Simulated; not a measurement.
# H_i (bond centre, by O) in Li3VO4 (Pmn2_1), charge +1

One charge state (+1) of a hydrogen interstitial in Li3VO4 (Pmn2_1), run in a cell of 64 host atoms with 1 H put in.

Calculated with an electronic-structure code; plane-wave PAW DFT, LDA; relaxation and single points of a defect supercell at fixed charge in a uniform background.

## (1) Starting point

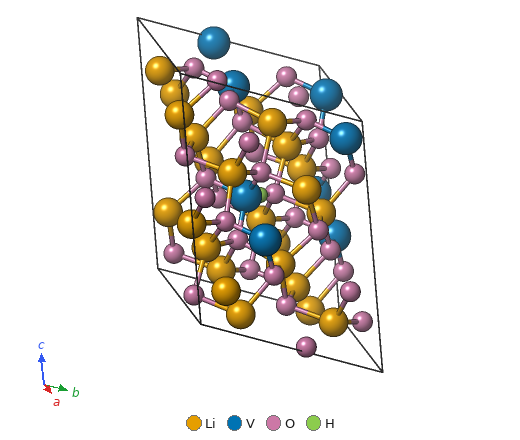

The cell as given, slightly off an axis (lithium orange, vanadium blue, oxygen pink, hydrogen green). Bonds to atoms that aren't drawn are left out.

The cell holds 65 atoms: 24 Li, 8 V, 32 O and 1 H. Cell: a = 9.480 Å, b = 9.480 Å, c = 9.480 Å, α = 98.5°, β = 111.6°, γ = 119.0°. It derives from Li3VO4 (space group Pmn2_1). Nearest the centre at fractional (0.656, 0.585, 0.684): H65 at 0.00 Å, V32 at 0.85 Å, O52 at 0.86 Å, O61 at 2.12 Å, O56 at 2.16 Å, O47 at 2.16 Å, Li16 at 2.40 Å, Li10 at 2.41 Å. The cell carries charge +1.

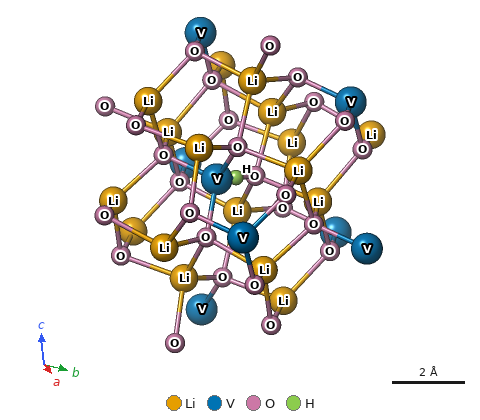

The atoms within 5 Å of the centre.

Screening for the image-charge correction: ε∞ = (3.25, 3.13, 3.33), ε0 = (6.65, 6.29, 7.70), from a response run on this crystal (DFPT, PBEsol) at that run's own cell.

The cell's shortest repeat is 9.5 Å.

## (2) Relaxing the atoms, LDA

Each atom starts 0.03 Å or so off its site in a random direction. Forces are taken at the zone centre alone. The cell holds 1 electron fewer than the neutral one, with a uniform background that keeps it neutral on the whole.

The input, qp1.relax_smeared/input.yaml:

```yaml
crystal:
  lattice:
    - [-6.18849639, 5.3281041, 4.81457782]
    - [6.18849639, -5.3281041, 4.81457782]
    - [6.18849639, 5.3281041, -4.81457782]
  atoms:
    - { symbol: Li, position: [0.33902081, 0.12914488, 0.45730093] }
    - { symbol: Li, position: [0.33902081, 0.62914488, 0.95730093] }
    - { symbol: Li, position: [0.83902081, 0.12914488, 0.95730093] }
    - { symbol: Li, position: [0.83902081, 0.62914488, 0.45730093] }
    - { symbol: Li, position: [0.42184395, 0.38171988, 0.29269907] }
    - { symbol: Li, position: [0.42184395, 0.88171988, 0.79269907] }
    - { symbol: Li, position: [0.92184395, 0.38171988, 0.79269907] }
    - { symbol: Li, position: [0.92184395, 0.88171988, 0.29269907] }
    - { symbol: Li, position: [0.42184395, 0.12914488, 0.04012407] }
    - { symbol: Li, position: [0.42184395, 0.62914488, 0.54012407] }
    - { symbol: Li, position: [0.92184395, 0.12914488, 0.54012407] }
    - { symbol: Li, position: [0.92184395, 0.62914488, 0.04012407] }
    - { symbol: Li, position: [0.33902081, 0.38171988, 0.70987593] }
    - { symbol: Li, position: [0.33902081, 0.88171988, 0.20987593] }
    - { symbol: Li, position: [0.83902081, 0.38171988, 0.20987593] }
    - { symbol: Li, position: [0.83902081, 0.88171988, 0.70987593] }
    - { symbol: Li, position: [0.09032445, 0.25564519, 0.33467926] }
    - { symbol: Li, position: [0.09032445, 0.75564519, 0.83467926] }
    - { symbol: Li, position: [0.59032445, 0.25564519, 0.83467926] }
    - { symbol: Li, position: [0.59032445, 0.75564519, 0.33467926] }
    - { symbol: Li, position: [0.17096593, 0.25564519, 0.91532074] }
    - { symbol: Li, position: [0.17096593, 0.75564519, 0.41532074] }
    - { symbol: Li, position: [0.67096593, 0.25564519, 0.41532074] }
    - { symbol: Li, position: [0.67096593, 0.75564519, 0.91532074] }
    - { symbol: V, position: [0.08521513, 0.00074878, 0.08446634] }
    - { symbol: V, position: [0.08521513, 0.50074878, 0.58446634] }
    - { symbol: V, position: [0.58521513, 0.00074878, 0.58446634] }
    - { symbol: V, position: [0.58521513, 0.50074878, 0.08446634] }
    - { symbol: V, position: [0.16628244, 0.00074878, 0.66553366] }
    - { symbol: V, position: [0.16628244, 0.50074878, 0.16553366] }
    - { symbol: V, position: [0.66628244, 0.00074878, 0.16553366] }
    - { symbol: V, position: [0.66628244, 0.50074878, 0.66553366] }
    - { symbol: O, position: [0.21600808, 0.16916639, 0.27390819] }
    - { symbol: O, position: [0.21600808, 0.66916639, 0.77390819] }
    - { symbol: O, position: [0.71600808, 0.16916639, 0.77390819] }
    - { symbol: O, position: [0.71600808, 0.66916639, 0.27390819] }
    - { symbol: O, position: [0.40996994, 0.32435988, 0.08561006] }
    - { symbol: O, position: [0.40996994, 0.82435988, 0.58561006] }
    - { symbol: O, position: [0.90996994, 0.32435988, 0.58561006] }
    - { symbol: O, position: [0.90996994, 0.82435988, 0.08561006] }
    - { symbol: O, position: [0.21600808, 0.44209989, 0.54684169] }
    - { symbol: O, position: [0.21600808, 0.94209989, 0.04684169] }
    - { symbol: O, position: [0.71600808, 0.44209989, 0.04684169] }
    - { symbol: O, position: [0.71600808, 0.94209989, 0.54684169] }
    - { symbol: O, position: [0.1452582, 0.44209989, 0.97609181] }
    - { symbol: O, position: [0.1452582, 0.94209989, 0.47609181] }
    - { symbol: O, position: [0.6452582, 0.44209989, 0.47609181] }
    - { symbol: O, position: [0.6452582, 0.94209989, 0.97609181] }
    - { symbol: O, position: [0.1452582, 0.16916639, 0.70315831] }
    - { symbol: O, position: [0.1452582, 0.66916639, 0.20315831] }
    - { symbol: O, position: [0.6452582, 0.16916639, 0.20315831] }
    - { symbol: O, position: [0.6452582, 0.66916639, 0.70315831] }
    - { symbol: O, position: [0.37265741, 0.05501311, 0.81764429] }
    - { symbol: O, position: [0.37265741, 0.55501311, 0.31764429] }
    - { symbol: O, position: [0.87265741, 0.05501311, 0.31764429] }
    - { symbol: O, position: [0.87265741, 0.55501311, 0.81764429] }
    - { symbol: O, position: [0.48736882, 0.05501311, 0.43235571] }
    - { symbol: O, position: [0.48736882, 0.55501311, 0.93235571] }
    - { symbol: O, position: [0.98736882, 0.05501311, 0.93235571] }
    - { symbol: O, position: [0.98736882, 0.55501311, 0.43235571] }
    - { symbol: O, position: [0.48874982, 0.32435988, 0.66438994] }
    - { symbol: O, position: [0.48874982, 0.82435988, 0.16438994] }
    - { symbol: O, position: [0.98874982, 0.32435988, 0.16438994] }
    - { symbol: O, position: [0.98874982, 0.82435988, 0.66438994] }
  supercell: [1, 1, 1]
  defects:
    - { interstitial: { symbol: H, position: [0.655632, 0.584557, 0.684134] } }
total_charge: 1
basis:
  ecutwfc: 420
  xc_grid: 2
hamiltonian:
  xc: lda
kpoints:
  mp_grid: { grid: [1, 1, 1] }
scf:
  occupations: { method: fermi_dirac, width: 0.01 }
  max_iter: 60
output:
  forces: true
  charged_corrections: { epsilon: [3.25, 3.13, 3.33], static_epsilon: [6.65, 6.29, 7.7] }
relax:
  f_tol: 0.01
  max_steps: 80
  random_displacement: { amplitude: 0.03, seed: 7 }
checkpoint:
  write: "../qp1.relax_smeared.run"
  compress: false
  write_wavefunctions: true
  write_every: 100000
```

Launch:

```
dft run input.yaml --threads 4 --pin off --max-ram 7536MiB --backend cpu --events-out ev --progress --plain --runs-dir out
```

Numbers of over 12 decimals in the logs are rounded to 6 here.

The log of the run:

```text
[... repeated set-up lines and file paths are left out, and long positions are rounded to six places ...]
Engine: dft, x86_64-unknown-linux-gnu
Pseudopotentials: kind: paw
Pseudopotential: Li, paw, valence charge 3, recommended cutoff 420 eV (normal), Li.paw
Pseudopotential: V, paw, valence charge 13, recommended cutoff 420 eV (normal), V.paw
Pseudopotential: O, paw, valence charge 6, recommended cutoff 420 eV (normal), O.paw
Pseudopotential: H, paw, valence charge 1, recommended cutoff 420 eV (normal), H.paw
Functional definition: SPW92
  exchange = slater_x
  correlation = pw_c
Crystal: 65 atoms, lattice volume = 635.003 Å³
Basis set: ecut = 420 eV, 12421 PW (Γ), exchange–correlation on 128×128×128 points (8 copies of the dense FFT grid, shifted against one another)
Bands: 249, of which v1, the nominal top of the filled ones, is band 184 counted from 1 (183 counted from 0)
Symmetry: 1 space group operations
k-points: 1
Non-local potential: Li, projectors of the file, l = 0: 3, l = 1: 2, l = 2: 1
Non-local potential: V, projectors of the file, l = 0: 3, l = 1: 2, l = 2: 3, l = 3: 1
Non-local potential: O, projectors of the file, l = 0: 2, l = 1: 2, l = 2: 1
Non-local potential: H, projectors of the file, l = 0: 2, l = 1: 1
PAW form: soft (Blöchl's): semilocal exchange-correlation on the pseudo side does not see the compensation charge
PAW frozen core: V, regenerated for the run's functional, and the local potential with it (the file was generated under x = pbe(κ = 0.804, μ = 0.219515), c = pbe(β = 0.066725))
PAW frozen core: O, regenerated for the run's functional, and the local potential with it (the file was generated under x = pbe(κ = 0.804, μ = 0.219515), c = pbe(β = 0.066725))
PAW one-centre angular grid: Li, 110 points (default); XC on 64 Gauss nodes
PAW one-centre angular grid: V, 590 points (default); XC on 64 Gauss nodes
PAW one-centre angular grid: O, 110 points (default); XC on 64 Gauss nodes
PAW one-centre angular grid: H, 110 points (default); XC on 64 Gauss nodes
Initial density: superposition of atomic densities (neutral atoms scaled as one to the charged cell's electrons: chi_scale 0, normalization atom), corrected by the library's trained network
Initial wavefunctions: pseudopotential atomic-orbital guess
Functional: x = slater, c = lda
SCF iter   1: F=—  HF=-45570.094838 eV  |F-HF|=—  |Δ(HF+E_count)|=         —  Δρ=3.50e-2  dr2=9.15e0  ethr=1.77e-3  ⟨swp⟩=6.0  Hψ=1043  notcnv=0
preconditioner: auto → Resta (q_TF=auto, 2.491 Å⁻¹)  ε∞=5.0  [insulator: Δε(μ)=2.806 eV  Ē_g=11.856 eV  σ=0.010 eV  W_gap=1.00  n_scr=162 (ndim 8)  ℏωp=23.6 eV  f_vac=0.036  D(μ)=0.00/eV (n_scr^D=0)  ε∞_Penn≈5.0]
SCF iter   2: F=—  HF=-45569.894219 eV  |F-HF|=—  |Δ(HF+E_count)|=   2.01e-1  Δρ=3.79e-2  dr2=1.08e1  ethr=1.77e-3  ⟨swp⟩=3.0  Hψ=479  notcnv=0  defer=60
SCF iter   3: F=—  HF=-45568.482748 eV  |F-HF|=—  |Δ(HF+E_count)|=    1.41e0  Δρ=6.77e-3  dr2=5.61e-1  ethr=1.77e-3  ⟨swp⟩=3.0  Hψ=375  notcnv=0  defer=60
SCF iter   4: F=—  HF=-45568.242488 eV  |F-HF|=—  |Δ(HF+E_count)|=   2.40e-1  Δρ=4.09e-3  dr2=1.79e-1  ethr=1.52e-4  ⟨swp⟩=2.0  Hψ=468  notcnv=0  defer=60
SCF iter   5: F=—  HF=-45568.203324 eV  |F-HF|=—  |Δ(HF+E_count)|=   3.92e-2  Δρ=3.00e-3  dr2=8.14e-2  ethr=4.87e-5  ⟨swp⟩=3.0  Hψ=421  notcnv=0  defer=60
SCF iter   6: F=—  HF=-45568.189375 eV  |F-HF|=—  |Δ(HF+E_count)|=   1.39e-2  Δρ=2.43e-3  dr2=4.32e-2  ethr=2.21e-5  ⟨swp⟩=5.0  Hψ=673  notcnv=0  defer=60
SCF iter   7: F=—  HF=-45568.184093 eV  |F-HF|=—  |Δ(HF+E_count)|=   5.28e-3  Δρ=8.11e-4  dr2=4.45e-3  ethr=1.17e-5  ⟨swp⟩=5.0  Hψ=299  notcnv=0  defer=60
SCF iter   8: F=—  HF=-45568.183519 eV  |F-HF|=—  |Δ(HF+E_count)|=   5.74e-4  Δρ=3.24e-4  dr2=6.62e-4  ethr=1.21e-6  ⟨swp⟩=4.0  Hψ=326  notcnv=0  defer=60
SCF iter   9: F=—  HF=-45568.184501 eV  |F-HF|=—  |Δ(HF+E_count)|=   9.82e-4  Δρ=2.08e-4  dr2=3.24e-4  ethr=1.80e-7  ⟨swp⟩=2.0  Hψ=430  notcnv=0  defer=60
SCF iter  10: F=—  HF=-45568.184476 eV  |F-HF|=—  |Δ(HF+E_count)|=   2.53e-5  Δρ=1.08e-4  dr2=8.50e-5  ethr=8.80e-8  ⟨swp⟩=3.0  Hψ=380  notcnv=0  defer=60
SCF iter  11: F=—  HF=-45568.184458 eV  |F-HF|=—  |Δ(HF+E_count)|=   1.75e-5  Δρ=5.54e-5  dr2=2.27e-5  ethr=2.31e-8  ⟨swp⟩=4.0  Hψ=391  notcnv=0  defer=58
SCF iter  12: F=—  HF=-45568.184467 eV  |F-HF|=—  |Δ(HF+E_count)|=   8.97e-6  Δρ=2.16e-5  dr2=2.61e-6  ethr=6.16e-9  ⟨swp⟩=2.0  Hψ=275  notcnv=0  defer=58
SCF iter  13: F=-45568.184466 eV  HF=-45568.184467 eV  |F-HF|=1.34e-6  |Δ(HF+E_count)|=   1.87e-7  Δρ=1.55e-5  dr2=1.67e-6  ethr=6.79e-10  ⟨swp⟩=4.0  Hψ=622  notcnv=0
SCF 1 converged in 13 iterations: F = -45568.184466 eV  dr2 = 1.67e-6
  greatest PAW one-centre occupation: 1.008 electrons in one spin orbital (limit 2), on the V atom at site 31 (counted from 0), in its partial waves of l = 1
relax step   1: F+E_penalty+E_count = -45568.18446606 eV  Δ(F+E_penalty+E_count) = +0.000e0 eV  max|allowed force component| = 5.934e1 eV/Å  Δτ_max = 0.0000 Å  (13 SCF iters, dr2 threshold 2.50e-6 eV, accepted)
[... the SCF cycles and remarks between the steps are left out from here to the last step ...]
relax step   2: F+E_penalty+E_count = -45579.05172181 eV  Δ(F+E_penalty+E_count) = -1.087e1 eV  max|allowed force component| = 1.703e1 eV/Å  Δτ_max = 0.1871 Å  (8 SCF iters, dr2 threshold 1.00e-4 eV, accepted)
relax step   3: F+E_penalty+E_count = -45581.87610368 eV  Δ(F+E_penalty+E_count) = -2.824e0 eV  max|allowed force component| = 7.631e0 eV/Å  Δτ_max = 0.1492 Å  (7 SCF iters, dr2 threshold 1.00e-4 eV, accepted)
relax step   4: F+E_penalty+E_count = -45583.20735578 eV  Δ(F+E_penalty+E_count) = -1.331e0 eV  max|allowed force component| = 3.105e0 eV/Å  Δτ_max = 0.2000 Å  (8 SCF iters, dr2 threshold 1.00e-4 eV, accepted)
relax step   5: F+E_penalty+E_count = -45584.04475131 eV  Δ(F+E_penalty+E_count) = -8.374e-1 eV  max|allowed force component| = 2.441e0 eV/Å  Δτ_max = 0.1956 Å  (7 SCF iters, dr2 threshold 1.00e-4 eV, accepted)
relax step   6: F+E_penalty+E_count = -45584.60919349 eV  Δ(F+E_penalty+E_count) = -5.644e-1 eV  max|allowed force component| = 2.446e0 eV/Å  Δτ_max = 0.2000 Å  (7 SCF iters, dr2 threshold 1.00e-4 eV, accepted)
relax step   7: F+E_penalty+E_count = -45585.13777871 eV  Δ(F+E_penalty+E_count) = -5.286e-1 eV  max|allowed force component| = 3.924e0 eV/Å  Δτ_max = 0.1965 Å  (7 SCF iters, dr2 threshold 1.00e-4 eV, accepted)
relax step   8: F+E_penalty+E_count = -45585.93224915 eV  Δ(F+E_penalty+E_count) = -7.945e-1 eV  max|allowed force component| = 4.607e0 eV/Å  Δτ_max = 0.1953 Å  (8 SCF iters, dr2 threshold 1.00e-4 eV, accepted)
relax step   9: F+E_penalty+E_count = -45586.53203539 eV  Δ(F+E_penalty+E_count) = -5.998e-1 eV  max|allowed force component| = 2.382e0 eV/Å  Δτ_max = 0.1947 Å  (8 SCF iters, dr2 threshold 1.00e-4 eV, accepted)
relax step  10: F+E_penalty+E_count = -45586.81860226 eV  Δ(F+E_penalty+E_count) = -2.866e-1 eV  max|allowed force component| = 1.884e0 eV/Å  Δτ_max = 0.2000 Å  (7 SCF iters, dr2 threshold 1.00e-4 eV, accepted)
relax step  11: F+E_penalty+E_count = -45586.99739778 eV  Δ(F+E_penalty+E_count) = -1.788e-1 eV  max|allowed force component| = 6.336e-1 eV/Å  Δτ_max = 0.2000 Å  (8 SCF iters, dr2 threshold 1.00e-4 eV, accepted)
relax step  12: F+E_penalty+E_count = -45587.09833020 eV  Δ(F+E_penalty+E_count) = -1.009e-1 eV  max|allowed force component| = 3.753e-1 eV/Å  Δτ_max = 0.2000 Å  (8 SCF iters, dr2 threshold 4.54e-5 eV, accepted)
relax step  13: F+E_penalty+E_count = -45587.15169205 eV  Δ(F+E_penalty+E_count) = -5.336e-2 eV  max|allowed force component| = 7.252e-1 eV/Å  Δτ_max = 0.1924 Å  (8 SCF iters, dr2 threshold 1.59e-5 eV, accepted)
relax step  14: F+E_penalty+E_count = -45587.17830127 eV  Δ(F+E_penalty+E_count) = -2.661e-2 eV  max|allowed force component| = 2.158e-1 eV/Å  Δτ_max = 0.0896 Å  (6 SCF iters, dr2 threshold 1.00e-4 eV, accepted)
relax step  15: F+E_penalty+E_count = -45587.18328913 eV  Δ(F+E_penalty+E_count) = -4.988e-3 eV  max|allowed force component| = 1.093e-1 eV/Å  Δτ_max = 0.0439 Å  (8 SCF iters, dr2 threshold 4.12e-6 eV, accepted)
relax step  16: F+E_penalty+E_count = -45587.18775861 eV  Δ(F+E_penalty+E_count) = -4.469e-3 eV  max|allowed force component| = 5.009e-2 eV/Å  Δτ_max = 0.0303 Å  (8 SCF iters, dr2 threshold 1.06e-6 eV, accepted)
relax step  17: F+E_penalty+E_count = -45587.18824098 eV  Δ(F+E_penalty+E_count) = -4.824e-4 eV  max|allowed force component| = 4.448e-2 eV/Å  Δτ_max = 0.0208 Å  (8 SCF iters, dr2 threshold 5.27e-7 eV, accepted)
relax step  18: F+E_penalty+E_count = -45587.18853747 eV  Δ(F+E_penalty+E_count) = -2.965e-4 eV  max|allowed force component| = 1.135e-2 eV/Å  Δτ_max = 0.0097 Å  (7 SCF iters, dr2 threshold 4.15e-7 eV, accepted)
SCF iter   1: F=—  HF=-45587.187526 eV  |F-HF|=—  |Δ(HF+E_count)|=         —  Δρ=1.20e-4  dr2=5.91e-5  ethr=1.07e-7  ⟨swp⟩=4.0  Hψ=584  notcnv=0  defer=59
SCF iter   2: F=—  HF=-45587.188569 eV  |F-HF|=—  |Δ(HF+E_count)|=   1.04e-3  Δρ=6.86e-5  dr2=1.80e-5  ethr=1.60e-8  ⟨swp⟩=2.0  Hψ=353  notcnv=0  defer=59
SCF iter   3: F=—  HF=-45587.188567 eV  |F-HF|=—  |Δ(HF+E_count)|=   1.89e-6  Δρ=4.06e-5  dr2=8.10e-6  ethr=4.89e-9  ⟨swp⟩=2.0  Hψ=320  notcnv=0  defer=59
SCF iter   4: F=—  HF=-45587.188567 eV  |F-HF|=—  |Δ(HF+E_count)|=   7.67e-7  Δρ=2.09e-5  dr2=2.97e-6  ethr=2.20e-9  ⟨swp⟩=2.0  Hψ=319  notcnv=0  defer=59
SCF iter   5: F=—  HF=-45587.188566 eV  |F-HF|=—  |Δ(HF+E_count)|=   4.18e-7  Δρ=4.69e-6  dr2=1.26e-7  ethr=8.08e-10  ⟨swp⟩=2.0  Hψ=299  notcnv=0  defer=59
SCF iter   6: F=-45587.188566 eV  HF=-45587.188566 eV  |F-HF|=6.75e-8  |Δ(HF+E_count)|=   1.06e-8  Δρ=3.52e-6  dr2=8.35e-8  ethr=2.72e-11  ⟨swp⟩=4.0  Hψ=622  notcnv=0
SCF 19 converged in 6 iterations: F = -45587.188566 eV  dr2 = 8.35e-8
relax step  19: F+E_penalty+E_count = -45587.18856606 eV  Δ(F+E_penalty+E_count) = -2.859e-5 eV  max|allowed force component| = 2.141e-3 eV/Å  Δτ_max = 0.0019 Å  (6 SCF iters, accepted)
NSCF: frozen V_eff on 1 k-points
the band table was solved once a step of the walk had ended and its energy, with any forces and stress, was formed, with the checks that follow a solve (958 applications of the Hamiltonian). They found nothing against the state; [...]
SCF converged after 6 iterations
Free energy (F): -45587.188566 eV
Harris-Foulkes:  -45587.188566 eV  (|F-HF|=6.75e-8)
Internal energy: -45587.188566 eV  (E = F + TS)
E sigma→0 (E₀):  -45587.188566 eV
Fermi energy:    5.087568 eV
--- Per-component energies (eV) ---
  E_band       = -4811.689644
  E_kinetic    = 8842.744143
  E_local      = -28283.133923  (includes V_loc(G=0)·N_el)
  E_nonlocal   = 444.162163
  E_hartree    = 10926.244870
  E_xc         = -3625.834816
  E_vxc        = -4656.245827  (∫ρ·V_xc dr)
  E_paw        = -13628.230504  (= ΣΔE_a)
  E_vpaw       = -3011.780635  (= ΣTr[D̂ρ^β])
  E_aug_tail   = 0.080802  (compensation charges beyond the density's cutoff)
  E_ewald      = -20269.091988
  E_core_change = 5.870686  (= ΣΔE_core)
  E_smearing   = -0.000000  (= −TS)
  E_closure    = 0.000000  (closes the sum)
  E_deformation_potential = 15.906448  (in the stress; not in F)
  Σ components = -45587.188566   (vs F -45587.188566, Δ=0.00e0)
--- Forces (eV/Å), atoms counted from 1 ---
  atom   1  Li    -0.00045936     0.00005812    -0.00027971
  atom   2  Li     0.00036381     0.00039666     0.00026401
  [... 7 atoms left out ...]
  atom  10  Li     0.00078336     0.00006570     0.00006361
  [... 2 atoms left out ...]
  atom  13  Li    -0.00017851     0.00000959    -0.00005579
  [... 2 atoms left out ...]
  atom  16  Li     0.00084913     0.00036921    -0.00048877
  [... 7 atoms left out ...]
  atom  24  Li     0.00077327    -0.00026142     0.00040596
  [... 7 atoms left out ...]
  atom  32  V      0.00122220    -0.00162704     0.00017102
  [... 14 atoms left out ...]
  atom  47  O     -0.00040142    -0.00080539     0.00025479
  [... 4 atoms left out ...]
  atom  52  O     -0.00123626     0.00152960    -0.00088482
  [... 3 atoms left out ...]
  atom  56  O      0.00028632     0.00152851    -0.00028762
  [... 4 atoms left out ...]
  atom  61  O      0.00053213    -0.00031484    -0.00030553
  [... 3 atoms left out ...]
  atom  65  H      0.00028193    -0.00214087     0.00099523
  max |Σ_I F_I| component: 3.32e-5 eV/Å
--- Charged-cell corrections in eV (Makov–Payne, q = +1.000 e, ε = [6.650, 6.290, 7.700]) ---
  F (periodic)     = -45587.188566  (uncorrected; the corrections below are reported, never added to it)
  E_corr1          = +0.351891  (monopole, q²α_M/2ε̄L, of the cell on which ε is isotropic)
  F Makov-Payne    = -45586.836675  (F + E_corr1; no measured alignment; for a localised charge, not one spread in a band: unchecked)
  no potential alignment in this run, which stands beside a crystal: run the host's input off dft write-host-input, and read the two finished runs by dft place-levels (neither reads a slab, a wire or a sheet, whose cell leaves a vacuum)
--- Band table (eV) ---
  k-point 0: bands = ["-59.6721", "-59.1972", "-59.1754", "-59.0392", [... 241 left out ...] "14.3155", "14.3800", "14.5127", "14.6298"]
--- Relaxed structure (19 steps of the walk, 19 accepted, 0 SCFs on fresh bases) ---
  F+E_penalty+E_count = -45587.18856606 eV   max|allowed force component| = 2.141e-3 eV/Å
  atoms:
    - { symbol: Li, position: [0.340448, 0.123750, 0.456707] }
    - { symbol: Li, position: [0.339006, 0.626620, 0.958185] }
    [... 7 atoms left out ...]
    - { symbol: Li, position: [0.386875, 0.608945, 0.527053] }
    [... 2 atoms left out ...]
    - { symbol: Li, position: [0.326421, 0.370055, 0.711263] }
    [... 2 atoms left out ...]
    - { symbol: Li, position: [0.926342, 0.967066, 0.727594] }
    [... 7 atoms left out ...]
    - { symbol: Li, position: [0.667533, 0.755115, 0.915725] }
    [... 7 atoms left out ...]
    - { symbol: V, position: [0.664133, 0.500366, 0.661436] }
    [... 14 atoms left out ...]
    - { symbol: O, position: [0.645551, 0.439053, 0.477227] }
    [... 4 atoms left out ...]
    - { symbol: O, position: [0.634847, 0.676871, 0.689259] }
    [... 3 atoms left out ...]
    - { symbol: O, position: [0.866248, 0.553710, 0.813589] }
    [... 4 atoms left out ...]
    - { symbol: O, position: [0.489582, 0.329184, 0.663570] }
    [... 3 atoms left out ...]
    - { symbol: H, position: [0.668568, 0.762418, 0.633946] }
```

The job ended after 59 s (4 threads of Intel Xeon Platinum 8488C (Sapphire Rapids), shared host; peak memory 0.85 GiB).

(Part 1 of 2 ends here.)

[Logs are printed without paths, hosts, clocks, repeated set-up lines and the standing remarks that a program may print on its own settings, such as how far it seeks lower states.]

[Hosts, paths, dates, database ids (printed as entryN), source tags and the programs' standing remarks are cut or masked in the printed files.]

[A defect's name tells the site on which it was built; relaxed atoms can leave that site.]

[For some hosts the program warned that the k-mesh of the response run may be too coarse for force constants and the static dielectric constant; such warnings are not shown here.]
